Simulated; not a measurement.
# Si (Fd-3m): the host for defect calculations

Aim: the runs on the perfect crystal Si (Fd-3m) that a defect calculation needs first.

Calculated with an electronic-structure code; plane-wave PAW DFT, PBEsol; relaxation of the host's cell and atoms; PAW set soft_1, in the first sound run; inputs show where later runs differ.

**Measured values to reproduce.**

“Enhanced near-infrared absorber: two-step fabricated structured black silicon and its device application” (2018, pmc:6179974) reports for Si, diamond cubic, by absorptance spectroscopy with Tauc analysis (unstructured n-type silicon wafer, reference for black silicon, 300 K): band gap (indirect optical gap from Tauc plot of Kubelka-Munk function) 1.12 eV [Extrapolated Tauc tangent of Kubelka-Munk function at room temperature; phonon-assisted …].

## 1. The starting structure

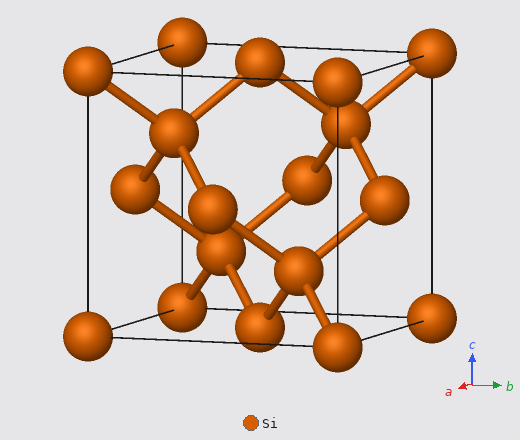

Start, viewed slightly off an axis; silicon orange. This picture shows the conventional cell, with its axes. Bonds to atoms that aren't drawn are left out. Some periodic images of atoms are drawn too.

## 2. Host cell relaxation

Lattice and positions are set free, within the symmetry that the program keeps.

cell/input.yaml

```yaml
crystal:
  lattice:
    - [0.0, 2.7218512, 2.7218512]
    - [2.7218512, 0.0, 2.7218512]
    - [2.7218512, 2.7218512, 0.0]
  atoms:
    - { symbol: Si, position: [0.75, 0.75, 0.75] }
    - { symbol: Si, position: [0.5, 0.5, 0.5] }
basis:
  ecutwfc: 420
  xc_grid: 2
hamiltonian:
  xc: pbesol
  pseudopotentials: { kind: paw, paw: { folder: soft_1 }, xc_functional: pbe }
kpoints:
  mp_grid: { grid: [9, 9, 9] }
scf:
  occupations: { method: fixed }
  max_iter: 100
relax:
  f_tol: 0.005
  max_steps: 60
  cell: {}
output:
  forces: true
  stress: true
checkpoint:
  write: "../cell.run"
  compress: false
  write_wavefunctions: false
  write_every: 100000
```

Command:

```sh
dft run input.yaml --threads 32 --pin off --max-ram 84787MiB --backend cuda --events-out ev --progress --plain --runs-dir out --max-vram 78GiB
```

Numbers of over 12 decimals in the logs are rounded to 6 here.

Log:

```text
[... repeated set-up lines and file paths are left out, and long positions are rounded to six places ...]
Engine: dft, aarch64-unknown-linux-gnu
Pseudopotentials: kind: paw
Pseudopotential: Si, paw, valence charge 4, recommended cutoff 420 eV (normal), soft_1/Si.paw
Functional definition: PBEsol
  exchange = pbesol_x
  correlation = pbesol_c
device memory: the entry about to start is reckoned to put 0.7 GiB on a device that reports 171.8 GiB free (of which the cap on the GPU budget leaves the run 78.0 GiB)
GPU FFT provider: cuFFT
GPU libraries: cuBLAS 13.8.1, cuFFT 12.4.0, cuSOLVER 12.3.2
GPU matrix products: emulated (plane waves: as basis.precision tells), large ones in fixed point in workspaces of 1.00 GiB
Crystal: 2 atoms, lattice volume = 40.330 Å³
Basis set: ecut = 420 eV, 749 PW (Γ), exchange–correlation on 54×54×54 points (8 copies of the dense FFT grid, shifted against one another)
Bands: 8, of which v1, the nominal top of the filled ones, is band 4 counted from 1 (3 counted from 0)
Symmetry: 48 space group operations
Space group: Fd-3m (ITA 227), of the structure as read, at distance tolerance 3.4e-5 Å
k-points: 35 of 729
Non-local potential: Si, projectors of the file, l = 0: 2, l = 1: 2, l = 2: 1
PAW form: soft (Blöchl's): semilocal exchange-correlation on the pseudo side does not see the compensation charge
PAW frozen core: Si, regenerated for the run's functional, and the local potential with it (the file was generated under x = pbe(κ = 0.804, μ = 0.219515), c = pbe(β = 0.066725))
PAW one-centre angular grid: Si, 110 points (default); XC on 64 Gauss nodes
Initial density: superposition of atomic densities (chi_scale 0.1, normalization cell)
Initial wavefunctions: pseudopotential atomic-orbital guess
GPU buffer pool allocated for 19683 grid points (all kernels)
GPU transforms: local potential and band sums: pruned to the plane-wave sphere, on 25×25×25
Functional: x = pbesol(κ = 0.804, μ = 0.123457), c = pbesol(β = 0.046)
SCF iter   1: F=—  HF=-1243.200084 eV  |Δ(HF+E_count)|=         —  Δρ=4.55e-2  dr2=7.42e-1  Hψ=2040
preconditioner: auto → none  [insulator: Δε(μ)=0.842 eV  Ē_g=9.530 eV  n_scr=8 (ndim 8)  ℏωp=16.5 eV  f_vac=0.000  ε∞_Penn≈4.0]
SCF iter   2: F=—  HF=-1243.014724 eV  |Δ(HF+E_count)|=   1.85e-1  Δρ=1.96e-2  dr2=1.19e-1  Hψ=619
SCF iter   3: F=—  HF=-1242.986345 eV  |Δ(HF+E_count)|=   2.84e-2  Δρ=1.40e-3  dr2=5.25e-4  Hψ=380
SCF iter   4: F=—  HF=-1242.986475 eV  |Δ(HF+E_count)|=   1.30e-4  Δρ=1.24e-4  dr2=3.13e-6  Hψ=473
SCF iter   5: F=—  HF=-1242.986451 eV  |Δ(HF+E_count)|=   2.42e-5  Δρ=8.81e-6  dr2=3.27e-8  Hψ=935
SCF iter   6: F=-1242.986451 eV  HF=-1242.986451 eV  |Δ(HF+E_count)|=   1.89e-8  Δρ=6.25e-7  dr2=9.95e-11  Hψ=994
SCF 1 converged in 6 iterations: F = -1242.986451 eV  dr2 = 9.95e-11
  greatest PAW one-centre occupation: 0.626 electrons in one spin orbital (limit 2), on the Si atom at site 1 (counted from 0), in its partial waves of l = 0
relax step   1: F+E_penalty+E_count = -1242.98645087 eV  Δ(F+E_penalty+E_count) = +0.000e0 eV  max|allowed force component| = 1.619e-17 eV/Å  Δτ_max = 0.0000 Å  P = -0.523 GPa  Ω = 40.330 Å³  (6 SCF iters, dr2 threshold 1.00e-7 eV, accepted)
[... the SCF cycles and remarks between the steps are left out from here to the last step ...]
relax step   2: F+E_penalty+E_count = -1242.98680480 eV  Δ(F+E_penalty+E_count) = -3.539e-4 eV  max|allowed force component| = 3.701e-17 eV/Å  Δτ_max = 0.0000 Å  P = -0.123 GPa  Ω = 40.156 Å³  energy of the carried Pulay correction = +3.152e-6 eV  (3 SCF iters, dr2 threshold 2.00e-7 eV, accepted)
relax step   3: F+E_penalty+E_count = -1242.98682611 eV  Δ(F+E_penalty+E_count) = -2.131e-5 eV  max|allowed force component| = 3.643e-17 eV/Å  Δτ_max = 0.0000 Å  P = +0.001 GPa  Ω = 40.103 Å³  energy of the carried Pulay correction = +4.122e-6 eV  (3 SCF iters, dr2 threshold 3.80e-8 eV, accepted)
Initial wavefunctions: pseudopotential atomic-orbital guess (no wavefunctions were taken with the density)
iter 1 solved again at ethr=7.60e-8 eV; its pass at ethr=3.10e-3 eV (dr2=6.08e-6 eV) is discarded
SCF iter   1: F=—  HF=-1242.986859 eV  |Δ(HF+E_count)|=         —  Δρ=3.56e-6  dr2=3.61e-9  Hψ=2940
SCF iter   2: F=—  HF=-1242.986822 eV  |Δ(HF+E_count)|=   3.65e-5  Δρ=1.99e-6  dr2=1.09e-9  Hψ=429
SCF iter   3: F=-1242.986822 eV  HF=-1242.986822 eV  |Δ(HF+E_count)|=  6.86e-10  Δρ=2.31e-7  dr2=1.39e-11  Hψ=2317
SCF 4 converged in 3 iterations: F = -1242.986822 eV  dr2 = 1.39e-11
relax step   4: F+E_penalty+E_count = -1242.98682221 eV  Δ(F+E_penalty+E_count) = +3.897e-6 eV  max|allowed force component| = 2.718e-17 eV/Å  Δτ_max = 0.0000 Å  P = +0.001 GPa  Ω = 40.103 Å³  stress off target by 1.20e-3 GPa  SCF on the basis re-selected at this cell (its energy is not comparable with the rows above)  (3 SCF iters)
basis re-selected at this cell: Δ(F+E_penalty+E_count) = +3.897e-6 eV, ΔP = +0.000 GPa vs the last step (what re-selecting the basis moved, of the pressure what is left beyond the Pulay correction that the steps carried, after the strain that the cell walked [...]
SCF converged after 3 iterations
Free energy (F): -1242.986822 eV
Harris-Foulkes:  -1242.986822 eV  (|F-HF|=3.87e-12)
Internal energy: -1242.986822 eV  (E = F + TS)
E sigma→0 (E₀):  -1242.986822 eV
Fermi energy:    6.156960 eV
--- Per-component energies (eV) ---
  E_band       = 8.591836
  E_kinetic    = 80.988311
  E_local      = -48.891063  (includes V_loc(G=0)·N_el)
  E_nonlocal   = 45.841804
  E_hartree    = 14.658543
  E_xc         = -111.719270
  E_vxc        = -95.461608  (∫ρ·V_xc dr)
  E_paw        = -995.513298  (= ΣΔE_a)
  E_vpaw       = -3.202756  (= ΣTr[D̂ρ^β])
  E_aug_tail   = 0.000075  (compensation charges beyond the density's cutoff)
  E_ewald      = -228.415045
  E_core_change = 0.063121  (= ΣΔE_core)
  E_smearing   = -0.000000  (= −TS)
  E_closure    = 0.000000  (closes the sum)
  Σ components = -1242.986822   (vs F -1242.986822, Δ=0.00e0)
--- Forces (eV/Å), atoms counted from 1 ---
  atom   1  Si     0.00000000     0.00000000     0.00000000
  atom   2  Si     0.00000000    -0.00000000    -0.00000000
  max |Σ_I F_I| component: 6.48e-17 eV/Å
--- Stress (GPa, compression-positive) ---
        0.001204      -0.000000      -0.000000
       -0.000000       0.001204       0.000000
       -0.000000      -0.000000       0.001204
  P = ⅓ Tr σ = 0.0012 GPa (0.012 kbar)
--- Band table (eV; the first three rows and the last of 35) ---
  k-point 0: bands = ["-5.8229", "6.1570", "6.1570", "6.1570", "8.6759", "8.6759", "8.6759", "9.4503"]
  k-point 1: bands = ["-5.6611", "4.7998", "5.9166", "5.9166", "8.6420", "9.0281", "9.0281", "10.5651"]
  [... further k-points left out ...]
--- Relaxed structure (3 steps of the walk, 3 accepted, 1 SCFs on fresh bases) ---
  F+E_penalty+E_count = -1242.98682221 eV   max|allowed force component| = 2.718e-17 eV/Å   (the final SCF, on the basis selected at the relaxed cell)
  cell:  # Å, volume = 40.1027 Å³
    - [0, 2.716738, 2.716738]
    - [2.716738, 0, 2.716738]
    - [2.716738, 2.716738, 0]
  atoms:
    - { symbol: Si, position: [0.75, 0.75, 0.75] }
    - { symbol: Si, position: [0.5, 0.5, 0.5] }
```

Wall time 1.2 s (1 × NVIDIA GB200 with 32 threads of Arm Neoverse V2, shared host); peak memory 1 GiB.

Relaxation path:

| step | energy less that of the first step (eV) | largest force component (eV/Å) | pressure (GPa) | volume (Å³) |
| --- | --- | --- | --- | --- |
| 1 | 0.0000 | 0.0000 | -0.52 | 40.33 |
| 2 | -0.0004 | 0.0000 | -0.12 | 40.16 |
| 3 | -0.0004 | 0.0000 | 0.00 | 40.10 |
| 4* | -0.0004 | 0.0000 | 0.00 | 40.10 |

Relaxation steps marked * repeat the geometry before them on a plane-wave basis chosen anew for their cell, so energy and pressure can jump there.

The run keeps the 48 symmetry operations that it works with, so distortions that break them were not tested.

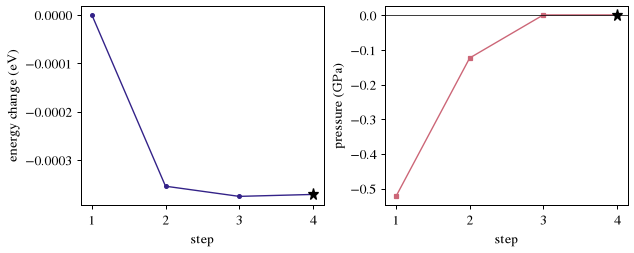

Energy and pressure along the relaxation. Stars mark steps on a basis chosen anew.

| conventional cell, symmetrised | before | after | change |
| --- | --- | --- | --- |
| a (Å) | 5.444 | 5.433 | -0.2 % |
| b (Å) | 5.444 | 5.433 | -0.2 % |
| c (Å) | 5.444 | 5.433 | -0.2 % |
| volume (Å³/atom) | 20.16 | 20.05 | -0.6 % |

Final coordinates:

```
Si
1.0
     0.00000    2.71674    2.71674
     2.71674    0.00000    2.71674
     2.71674    2.71674    0.00000
Si
2
Direct
  0.75000 0.75000 0.75000
  0.50000 0.50000 0.50000
```

Numbers from this step:

```
pressure : 0.001204 GPa
```

The cell shrank by 0.6 % in volume.

## 3. Dielectric tensors of the host

The response to a uniform electric field gives the electronic dielectric tensor.

This step: plane-wave PAW DFPT, PBEsol; dielectric tensors, Born charges and zone-centre modes of the host; PAW set soft_1.

eps/input.yaml

```yaml
crystal:
  lattice:
    - [0.0, 2.7167381041, 2.7167381041]
    - [2.7167381041, 0.0, 2.7167381041]
    - [2.7167381041, 2.7167381041, 0.0]
  atoms:
    - { symbol: Si, position: [0.75, 0.75, 0.75] }
    - { symbol: Si, position: [0.5, 0.5, 0.5] }
basis:
  ecutwfc: 420
hamiltonian:
  xc: pbesol
  pseudopotentials: { kind: paw, paw: { folder: soft_1 }, xc_functional: pbe }
kpoints:
  mp_grid: { grid: [8, 8, 8] }
scf:
  occupations: { method: fixed }
  max_iter: 100
phonons:
  method: dfpt
  dielectric: true
  rigid_motions: translations
```

Log:

```text
[...]
Crystal: 2 atoms, lattice volume = 40.103 Å³
Basis set: ecut = 420 eV, 749 PW (Γ), exchange–correlation on 64×64×64 points (8 copies of the dense FFT grid, shifted against one another)
Bands: 8, of which v1, the nominal top of the filled ones, is band 4 counted from 1 (3 counted from 0)
Symmetry: 48 space group operations
k-points: 95 of 512 (irreducible under 4 space group operations, time reversal used)
[...]
SCF iter   1: F=—  HF=-1243.202039 eV  |Δ(HF+E_count)|=         —  Δρ=4.59e-2  dr2=7.51e-1  Hψ=5579
[...]
SCF iter   2: F=—  HF=-1243.013069 eV  |Δ(HF+E_count)|=   1.89e-1  Δρ=1.98e-2  dr2=1.20e-1  Hψ=1688
[...]
SCF iter   6: F=-1242.984386 eV  HF=-1242.984386 eV  |Δ(HF+E_count)|=   2.83e-8  Δρ=4.53e-7  dr2=5.24e-11  Hψ=6559
SCF 1 converged in 6 iterations: F = -1242.984386 eV  dr2 = 5.24e-11
[...]
the response reads at least the filled bands of the reference SCF and the lowest empty band at each k-point, and that SCF's band table does not vouch for those bands. The notice of the band table in this run's record says why
[...]
NSCF: frozen V_eff on 1 k-points
[...]
DFPT response loops at Γ: preconditioner auto → none (the input reference at scf.mixing.eps_inf says where Resta's filter doesn't serve); β = 0.50; Broyden in place of MSR1
── the response to a field inside a basis, on 8×8×8 k-points: an SCF that follows is theirs, and a resumed run solves both again ──
[...]
Bands: 5, of which v1, the nominal top of the filled ones, is band 4 counted from 1 (3 counted from 0)
k-points: 60 of 512 (irreducible under 12 space group operations)
[...]
Eigensolver: Dense (60 Hₖ)
SCF iter   1: F=—  HF=-1242.988153 eV  |Δ(HF+E_count)|=         —  Δρ=1.15e-4  dr2=6.44e-6
[...]
SCF iter   3: F=-1242.988152 eV  HF=-1242.988152 eV  |Δ(HF+E_count)|=   6.02e-8  Δρ=5.35e-6  dr2=7.07e-9
SCF 1 converged in 3 iterations: F = -1242.988152 eV  dr2 = 7.07e-9
[...]
WARN: field response: ε∞ stands inside a basis, on 8×8×8 points; [...]
SCF converged after 6 iterations
Free energy (F): -1242.984386 eV
[...]
Internal energy: -1242.984386 eV  (E = F + TS)
E sigma→0 (E₀):  -1242.984386 eV
Fermi energy:    6.157984 eV
[...]
--- Band table (eV; the first three rows and the last of 95) ---
[...]
[... further k-points left out ...]
--- Phonons (Γ-DFPT): 1 representative perturbation + reference, on 95 of 512 k-points (Σ response iterations 5) ---
  k mesh reduced under 4 symmetry operations, with k and −k counted as one. Each operation leaves every solved perturbation unchanged. A smaller set is not considered because the run solves the response to a homogeneous field
  ASR residual: 5.902e-5 → 0.000e0 eV/Å²; symmetrization residual: 4.704e-14 eV/Å²
  ASR residual per site (eV/Å²): 5.90e-5 5.90e-5
  Γ frequencies (cm⁻¹): 0.00 0.00 0.00 509.07 509.07 509.07
  ε∞ (high-frequency dielectric tensor):
       13.284027     0.000000    -0.000000
        0.000000    13.284027     0.000000
       -0.000000     0.000000    13.284027
  ε⁰ (static dielectric tensor: ions relaxed, cell fixed):
       13.284027     0.000000    -0.000000
        0.000000    13.284027     0.000000
       -0.000000     0.000000    13.284027
  ε⁰ − ε∞ (ionic part):
        0.000000     0.000000     0.000000
        0.000000     0.000000     0.000000
        0.000000     0.000000     0.000000
  softest optical mode at Γ: 509.07 cm⁻¹; the repairs (sum rule, projections) moved no ω² at Γ by more than (0.76 cm⁻¹)²
  Born effective charges Z* (e; rows j = field, columns β = displacement):
    site 0:
         0.00000   -0.00000    0.00000
         0.00000   -0.00000    0.00000
        -0.00000   -0.00000    0.00000
    site 1:
         0.00000    0.00000   -0.00000
        -0.00000    0.00000   -0.00000
         0.00000    0.00000   -0.00000
  Z* charge neutrality: 1.590e-3 e pre-enforcement
  solved inside a basis spanned on kpoints, on 8×8×8 k-points, its susceptibility summed on 12×12×12: ε∞ is read to err by 5.0e-2, Z* by 5.2e-3 e (field_mesh: kpoints solves on kpoints)
  optical modes at Γ without the LO–TO term, one row a degenerate level:
      ω (cm⁻¹)  modes    IR ((D/Å)²/amu)
        509.07      3             0.0000
  optical modes at Γ + LO–TO along q̂ = [1.0000, 0.0000, 0.0000]:
      ω (cm⁻¹)  modes    IR ((D/Å)²/amu)
        509.07      3             0.0000
  optical modes at Γ + LO–TO along q̂ = [0.0000, 1.0000, 0.0000]:
      ω (cm⁻¹)  modes    IR ((D/Å)²/amu)
        509.07      3             0.0000
  optical modes at Γ + LO–TO along q̂ = [0.0000, 0.0000, 1.0000]:
      ω (cm⁻¹)  modes    IR ((D/Å)²/amu)
        509.07      3             0.0000
```

The job ended after 5.2 s (1 × NVIDIA GB200 with 32 threads; peak memory 1.5 GiB; 34 s of CPU time).

In the SCF lines HF is the Harris–Foulkes energy and dr2 the Hartree energy of the density residual, in eV; the loop may stop once dr2 is under the threshold and the program's other checks hold. Hψ counts applications of the Hamiltonian.

Electronic dielectric tensor:

```
13.28  0.00  0.00
 0.00 13.28  0.00
 0.00  0.00 13.28
```

Static dielectric tensor:

```
13.28  0.00  0.00
 0.00 13.28  0.00
 0.00  0.00 13.28
```

The electronic dielectric tensor is isotropic, 13.28. The static dielectric tensor is isotropic, 13.28.

## 4. Host on a dense mesh

This step: plane-wave PAW DFT, PBEsol; single point of the defect-free host, a test of the k-point sampling; PAW set soft_1.

dense/input.yaml

```yaml
crystal:
  lattice:
    - [0.0, 2.7167381041, 2.7167381041]
    - [2.7167381041, 0.0, 2.7167381041]
    - [2.7167381041, 2.7167381041, 0.0]
  atoms:
    - { symbol: Si, position: [0.75, 0.75, 0.75] }
    - { symbol: Si, position: [0.5, 0.5, 0.5] }
basis:
  ecutwfc: 420
  xc_grid: 2
hamiltonian:
  xc: pbesol
  pseudopotentials: { kind: paw, paw: { folder: soft_1 }, xc_functional: pbe }
kpoints:
  mp_grid: { grid: [9, 9, 9] }
scf:
  occupations: { method: fermi_dirac, width: 0.01 }
  max_iter: 100
  lower_state_search: "off"
checkpoint:
  write: "../dense.run"
  compress: false
  write_wavefunctions: false
  write_every: 100000
```

Log:

```text
[...]
GPU FFT provider: cuFFT
GPU libraries: cuBLAS 13.8.1, cuFFT 12.4.0, cuSOLVER 12.3.2
[...]
Crystal: 2 atoms, lattice volume = 40.103 Å³
Basis set: ecut = 420 eV, 749 PW (Γ), exchange–correlation on 54×54×54 points (8 copies of the dense FFT grid, shifted against one another)
Bands: 8, of which v1, the nominal top of the filled ones, is band 4 counted from 1 (3 counted from 0)
Symmetry: 48 space group operations
[...]
k-points: 35 of 729
[...]
GPU buffer pool allocated for 19683 grid points (all kernels)
[...]
SCF iter   1: F=—  HF=-1243.203671 eV  |Δ(HF+E_count)|=         —  Δρ=4.58e-2  dr2=7.49e-1  Hψ=2765
[...]
SCF iter   6: F=-1242.986822 eV  HF=-1242.986822 eV  |Δ(HF+E_count)|=   2.65e-8  Δρ=5.10e-7  dr2=6.77e-11  Hψ=834
SCF 1 converged in 6 iterations: F = -1242.986822 eV  dr2 = 6.77e-11
[...]
SCF converged after 6 iterations
Free energy (F): -1242.986822 eV
[...]
Internal energy: -1242.986822 eV  (E = F + TS)
E sigma→0 (E₀):  -1242.986822 eV
Fermi energy:    6.390858 eV
[...]
```

Wall time 1.5 s (1 × NVIDIA GB200 with 32 threads); peak memory 0.83 GiB; 1.7 s of CPU time.

(Continued in part 2 of 2.)

[Logs are printed without paths, hosts, clocks, repeated set-up lines and the standing remarks that a program may print on its own settings, such as how far it seeks lower states.]

[Hosts, paths, dates, database ids (printed as entryN), source tags and the programs' standing remarks are cut or masked in the printed files.]

[Runs of the host that timed out are not shown.]

[For some hosts the program warned that the k-mesh of the response run may be too coarse for force constants and the static dielectric constant; such warnings are not always shown.]
